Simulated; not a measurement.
# CH5AlBP: one molecule under many settings

Aim: run CH5AlBP under a spread of inputs, and see what each costs and gives.

Method: the settings change from run to run; program: unnamed code, Gaussian basis.

**1. The molecule**

The structure was relaxed beforehand with PBE0-D4 in a triple-zeta def2 set.

SMILES `[PH2][Al]1[BH][CH2]1`, 9 atoms, charge 0, spin multiplicity 1.

Atoms are counted from 1 here; the program's logs count them from 0.

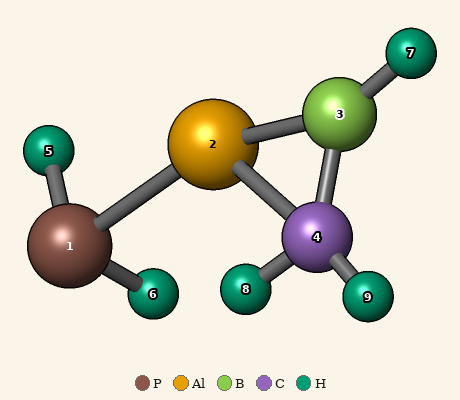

The structure; phosphorus brown, aluminium amber, boron green, carbon purple, hydrogen teal; atoms are numbered from 1 in the order of the file.

**2. SPW92/6-31G***

in.yaml reads:

```yaml
crystal:
  periodic: [false, false, false]
  atoms:
    - {symbol: P, position_ang: [-0.803733, 2.145315, -0.895395]}
    - {symbol: Al, position_ang: [0.516119, 0.248895, -0.553564]}
    - {symbol: B, position_ang: [1.220662, -1.357477, 0.324125]}
    - {symbol: C, position_ang: [0.110396, -0.934141, 1.173879]}
    - {symbol: H, position_ang: [-0.254294, 2.321771, -2.196164]}
    - {symbol: H, position_ang: [-1.866517, 1.325133, -1.371956]}
    - {symbol: H, position_ang: [1.925373, -2.308956, 0.335225]}
    - {symbol: H, position_ang: [-0.494641, -0.000462, 1.129967]}
    - {symbol: H, position_ang: [-0.264966, -1.486481, 2.036684]}
basis:
  gaussian: {orbitals: "6-31G*"}
hamiltonian: {xc: {name: SPW92}}
```

The run is started by

```bash
$ dft run in.yaml --threads 2 --pin off --events-out ev --progress --plain --max-ram 4352MiB
```

The log of the run:

```text
Functional definition: SPW92
  name "SPW92"
  cite "Dirac, Proc. Camb. Phil. Soc. 26, 376 (1930) doi:10.1017/S0305004100016108"
  cite "Slater, Phys. Rev. 81, 385 (1951) doi:10.1103/PhysRev.81.385"
  cite "Perdew & Wang, Phys. Rev. B 45, 13244 (1992) doi:10.1103/PhysRevB.45.13244"
  exchange = slater_x
  correlation = pw_c
942 factors; their error is unknown
mean field evaluation 1: about -17585.8309 eV, gradient 5.9e1 eV
mean field evaluation 2: about -17517.1340 eV, gradient 1.3e2 eV
mean field evaluation 4: about -17595.0856 eV, gradient 1.8e1 eV
mean field evaluation 8: about -17596.4626 eV, gradient 1.9e-1 eV
mean field evaluation 16: about -17596.4184 eV, gradient 3.5e-4 eV
mean field -17596.41843497 eV, -646.6564502044 hartree, gradient 4.6e-5 eV, S^2 0.000000; 0 other end points of the search recorded, 0 dependent functions left out
reference -17596.41847075 eV, -646.6564515192 hartree; 22, 22 occupied and 56, 56 virtual orbitals, 942 factors
Total energy: -17596.41847075 eV, -646.6564515192 hartree
```

Wall time 0.9 s (2 threads of Intel Xeon Platinum 8175M at 2.50GHz, shared host).

**3. B2GP-PLYP/def2-SVPD**

in.yaml, as its differences from that of step 2:

```diff
@@ -13,3 +13,4 @@
 basis:
-  gaussian: {orbitals: "6-31G*"}
-hamiltonian: {xc: {name: SPW92}}
+  gaussian: {orbitals: def2-SVPD}
+hamiltonian: {xc: {name: B2GP-PLYP}}
+output: {forces: true}
```

Launched as before.

The log of the run, cut to the lines that bear on the results:

```text
Functional definition: B2GP-PLYP
  name "B2GP-PLYP"
  cite "Karton, Tarnopolsky, Lamère, Schatz & Martin, J. Phys. Chem. A 112, 12868 (2008) doi:10.1021/jp801805p"
  cite "Becke, Phys. Rev. A 38, 3098 (1988) doi:10.1103/PhysRevA.38.3098"
  cite "Lee, Yang & Parr, Phys. Rev. B 37, 785 (1988) doi:10.1103/PhysRevB.37.785"
[...]
1227 factors; integrals over basis functions are off by at most 1.2e-3 eV
[...]
mean field -17655.85697800 eV, -648.8407763720 hartree, gradient 1.3e-6 eV, S^2 0.000000; 0 other end points of the search recorded, 0 dependent functions left out
12 core orbitals not correlated: weight in the atoms' cores, before any rotation towards them, 1.000 or more for the frozen orbitals, at most 0.000 for the correlated occupied ones
reference -17655.85711414 eV, -648.8407813748 hartree; 10, 10 occupied and 106, 106 virtual orbitals, 1227 factors
second order -13.97591963 eV of doubles, -0.00000000 eV of singles
[...]
Total energy: -17660.88844521 eV, -649.0256793812 hartree
Atom 0 at    -0.803733     2.145315    -0.895395 Å, force    -0.005859    -0.006324    -0.067578 eV/Å
Atom 1 at     0.516119     0.248895    -0.553564 Å, force     0.052924     0.099139    -0.082303 eV/Å
Atom 2 at     1.220662    -1.357477     0.324125 Å, force     0.240667    -0.054212    -0.218119 eV/Å
Atom 3 at     0.110396    -0.934141     1.173879 Å, force    -0.245661     0.038217     0.281518 eV/Å
Atom 4 at    -0.254294     2.321771    -2.196164 Å, force    -0.002356     0.070494    -0.027556 eV/Å
Atom 5 at    -1.866517     1.325133    -1.371956 Å, force    -0.059664     0.025703     0.009897 eV/Å
Atom 6 at     1.925373    -2.308956     0.335225 Å, force     0.075635    -0.116759     0.013497 eV/Å
Atom 7 at    -0.494641    -0.000462     1.129967 Å, force    -0.010668     0.032029    -0.030728 eV/Å
Atom 8 at    -0.264966    -1.486481     2.036684 Å, force    -0.045018    -0.088287     0.121371 eV/Å
Dipole moment:    -0.208599     0.291553    -0.239475 e Å
```

Run time: 11 s. Hardware: 2 threads of Intel Xeon Platinum 8175M at 2.50GHz, shared host; peak memory 0.48 GiB.

Largest force 0.376 eV/Å, dipole 2.07 D.

**4. BHLYP/def2-SVP**

Set apart from the defaults: atoms shaken by 0.15 Å, D4 dispersion.

in.yaml reads:

```yaml
crystal:
  periodic: [false, false, false]
  atoms:
    - {symbol: P, position_ang: [-0.782941, 2.452068, -0.841955]}
    - {symbol: Al, position_ang: [0.650716, 0.013350, -0.244778]}
    - {symbol: B, position_ang: [1.277256, -1.370664, 0.153594]}
    - {symbol: C, position_ang: [-0.060005, -1.040588, 1.221556]}
    - {symbol: H, position_ang: [-0.503888, 2.243458, -2.477249]}
    - {symbol: H, position_ang: [-1.653617, 1.262138, -1.076576]}
    - {symbol: H, position_ang: [1.891759, -2.565012, 0.455009]}
    - {symbol: H, position_ang: [-0.580006, -0.055626, 1.064997]}
    - {symbol: H, position_ang: [-0.136877, -1.338338, 1.825102]}
basis:
  gaussian: {orbitals: def2-SVP}
hamiltonian: {xc: {name: BHLYP}, dispersion: d4}
output: {forces: true}
```

Same command.

The log of the run, cut to the lines that bear on the results:

```text
Functional definition: BHLYP
  name "BHLYP"
  cite "Becke, J. Chem. Phys. 98, 1372 (1993) doi:10.1063/1.464304"
  cite "Becke, Phys. Rev. A 38, 3098 (1988) doi:10.1103/PhysRevA.38.3098"
  cite "Lee, Yang & Parr, Phys. Rev. B 37, 785 (1988) doi:10.1103/PhysRevB.37.785"
[...]
867 factors; integrals over basis functions are off by at most 1.1e-3 eV
[...]
mean field -17658.81270346 eV, -648.9493972789 hartree, gradient 7.4e-5 eV, S^2 0.000000; 0 other end points of the search recorded, 0 dependent functions left out
[...]
reference -17658.81287947 eV, -648.9494037472 hartree; 22, 22 occupied and 67, 67 virtual orbitals, 867 factors
Total energy: -17659.05619742 eV, -648.9583455169 hartree
Atom 0 at    -0.782941     2.452068    -0.841955 Å, force     0.905091    -3.774809    -3.058244 eV/Å
Atom 1 at     0.650716     0.013350    -0.244778 Å, force    -6.096732    13.947606    -4.349592 eV/Å
Atom 2 at     1.277256    -1.370664     0.153594 Å, force     3.243140   -14.517408     7.165370 eV/Å
Atom 3 at    -0.060005    -1.040588     1.221556 Å, force    10.779184    25.993081   -53.538213 eV/Å
Atom 4 at    -0.503888     2.243458    -2.477249 Å, force    -0.138520     0.622287     2.944381 eV/Å
Atom 5 at    -1.653617     1.262138    -1.076576 Å, force     0.085144     1.194976     0.523195 eV/Å
Atom 6 at     1.891759    -2.565012     0.455009 Å, force    -1.201502     2.762105    -0.782922 eV/Å
Atom 7 at    -0.580006    -0.055626     1.064997 Å, force    -0.502559    -0.889319     1.013009 eV/Å
Atom 8 at    -0.136877    -1.338338     1.825102 Å, force    -7.073246   -25.338518    50.083016 eV/Å
Dipole moment:    -0.072823     0.059131     0.074804 e Å
```

Run time: 2.6 s. Hardware: 2 threads of Intel Xeon Platinum 8175M at 2.50GHz, shared host.

Largest force 60.483 eV/Å, dipole 0.58 D.

**5. B2PLYP/x2c-TZVPPall**

Set apart from the defaults: charge -1, multiplicity 2, high accuracy.

in.yaml reads:

```yaml
crystal:
  periodic: [false, false, false]
  atoms:
    - {symbol: P, position_ang: [-0.803733, 2.145315, -0.895395]}
    - {symbol: Al, position_ang: [0.516119, 0.248895, -0.553564]}
    - {symbol: B, position_ang: [1.220662, -1.357477, 0.324125]}
    - {symbol: C, position_ang: [0.110396, -0.934141, 1.173879]}
    - {symbol: H, position_ang: [-0.254294, 2.321771, -2.196164]}
    - {symbol: H, position_ang: [-1.866517, 1.325133, -1.371956]}
    - {symbol: H, position_ang: [1.925373, -2.308956, 0.335225]}
    - {symbol: H, position_ang: [-0.494641, -0.000462, 1.129967]}
    - {symbol: H, position_ang: [-0.264966, -1.486481, 2.036684]}
basis:
  gaussian: {orbitals: x2c-TZVPPall}
total_charge: -1
magnetization: {spin_polarized: true, initial_magnetization: 1}
hamiltonian: {xc: {name: B2PLYP}}
accuracy: high
output: {forces: true}
```

The command is unchanged.

The log of the run, cut to the lines that bear on the results:

```text
Functional definition: B2PLYP
  name "B2PLYP"
  cite "Grimme, J. Chem. Phys. 124, 034108 (2006) doi:10.1063/1.2148954"
  cite "Becke, Phys. Rev. A 38, 3098 (1988) doi:10.1103/PhysRevA.38.3098"
  cite "Lee, Yang & Parr, Phys. Rev. B 37, 785 (1988) doi:10.1103/PhysRevB.37.785"
[...]
3735 factors; integrals over basis functions are off by at most 2.4e-8 eV
[...]
mean field -17701.32209665 eV, -650.5115886648 hartree, gradient 2.5e-8 eV, S^2 0.760896; 4 other end points of the search recorded, 0 dependent functions left out
12 core orbitals not correlated: weight in the atoms' cores, before any rotation towards them, 1.000 or more for the frozen orbitals, at most 0.000 for the correlated occupied ones
reference -17701.32212393 eV, -650.5115896674 hartree; 11, 10 occupied and 193, 194 virtual orbitals, 3735 factors
second order -17.70636619 eV of doubles, -0.00000000 eV of singles
[...]
Total energy: -17706.10284280 eV, -650.6872778454 hartree
Relativity: scalar
Atom 0 at    -0.803733     2.145315    -0.895395 Å, force    -0.835920     1.284184     0.237184 eV/Å
Atom 1 at     0.516119     0.248895    -0.553564 Å, force     0.893996    -0.587560    -2.385102 eV/Å
Atom 2 at     1.220662    -1.357477     0.324125 Å, force     0.479837     0.432842     0.461483 eV/Å
Atom 3 at     0.110396    -0.934141     1.173879 Å, force    -0.258853    -0.581301     1.014839 eV/Å
Atom 4 at    -0.254294     2.321771    -2.196164 Å, force    -0.087470    -0.164736     0.325261 eV/Å
Atom 5 at    -1.866517     1.325133    -1.371956 Å, force     0.107183     0.041831     0.042797 eV/Å
Atom 6 at     1.925373    -2.308956     0.335225 Å, force    -0.075430    -0.229168     0.231089 eV/Å
Atom 7 at    -0.494641    -0.000462     1.129967 Å, force     0.174892    -0.092781     0.023068 eV/Å
Atom 8 at    -0.264966    -1.486481     2.036684 Å, force    -0.398236    -0.103311     0.049381 eV/Å
Dipole moment:    -0.416619     0.418555     0.263686 e Å
```

Run time: 3.1 min. Hardware: 2 threads of Intel Xeon Platinum 8175M at 2.50GHz, shared host; peak memory 1.7 GiB.

Largest force 2.614 eV/Å, ⟨S²⟩ 0.761.

**6. revPBE0/6-31G***

Set apart from the defaults: atoms shaken by 0.15 Å, finite nuclei.

in.yaml reads:

```yaml
crystal:
  periodic: [false, false, false]
  atoms:
    - {symbol: P, position_ang: [-0.806663, 2.469789, -1.158516]}
    - {symbol: Al, position_ang: [0.822181, 0.257507, -0.573451]}
    - {symbol: B, position_ang: [1.023068, -1.484325, 0.447897]}
    - {symbol: C, position_ang: [-0.018893, -0.618822, 1.319631]}
    - {symbol: H, position_ang: [-0.323701, 2.222895, -2.281425]}
    - {symbol: H, position_ang: [-1.779019, 1.329484, -1.255944]}
    - {symbol: H, position_ang: [1.819875, -2.263934, 0.344494]}
    - {symbol: H, position_ang: [-0.350893, -0.028894, 0.998359]}
    - {symbol: H, position_ang: [-0.162233, -1.358071, 2.163345]}
basis:
  gaussian: {orbitals: "6-31G*", nuclear_model: gaussian}
hamiltonian: {xc: {name: revPBE0}}
output: {forces: true}
```

The command is unchanged.

The log of the run, cut to the lines that bear on the results:

```text
Functional definition: revPBE0
  name "revPBE0"
  cite "Zhang & Yang, Phys. Rev. Lett. 80, 890 (1998) doi:10.1103/PhysRevLett.80.890"
  cite "Adamo & Barone, J. Chem. Phys. 110, 6158 (1999) doi:10.1063/1.478522"
  cite "Perdew, Burke & Ernzerhof, Phys. Rev. Lett. 77, 3865 (1996) doi:10.1103/PhysRevLett.77.3865"
[...]
775 factors; integrals over basis functions are off by at most 7.0e-4 eV
[...]
mean field -17667.62755435 eV, -649.2733370742 hartree, gradient 2.4e-5 eV, S^2 0.000000; 0 other end points of the search recorded, 0 dependent functions left out
[...]
reference -17667.62758963 eV, -649.2733383709 hartree; 22, 22 occupied and 56, 56 virtual orbitals, 775 factors
Total energy: -17667.62758963 eV, -649.2733383709 hartree
Atom 0 at    -0.806663     2.469789    -1.158516 Å, force    -1.728451    -1.501421     5.909411 eV/Å
Atom 1 at     0.822181     0.257507    -0.573451 Å, force    -0.804874     1.508582    -0.446133 eV/Å
Atom 2 at     1.023068    -1.484325     0.447897 Å, force    -2.983586     4.068995     1.106154 eV/Å
Atom 3 at    -0.018893    -0.618822     1.319631 Å, force    19.867085   -32.532316    12.641528 eV/Å
Atom 4 at    -0.323701     2.222895    -2.281425 Å, force     2.053892    -0.974439    -5.649499 eV/Å
Atom 5 at    -1.779019     1.329484    -1.255944 Å, force     0.599037     1.069956    -0.087679 eV/Å
Atom 6 at     1.819875    -2.263934     0.344494 Å, force     1.144433    -1.819372     0.353962 eV/Å
Atom 7 at    -0.350893    -0.028894     0.998359 Å, force   -17.264914    28.129145   -13.376584 eV/Å
Atom 8 at    -0.162233    -1.358071     2.163345 Å, force    -0.882622     2.050870    -0.451162 eV/Å
Dipole moment:     0.164732    -0.227171    -0.121522 e Å
```

Wall time 2.6 s (2 threads of Intel Xeon Platinum 8175M at 2.50GHz, shared host).

Largest force 40.160 eV/Å, dipole 1.47 D.

(Part 1 of 2 ends here.)
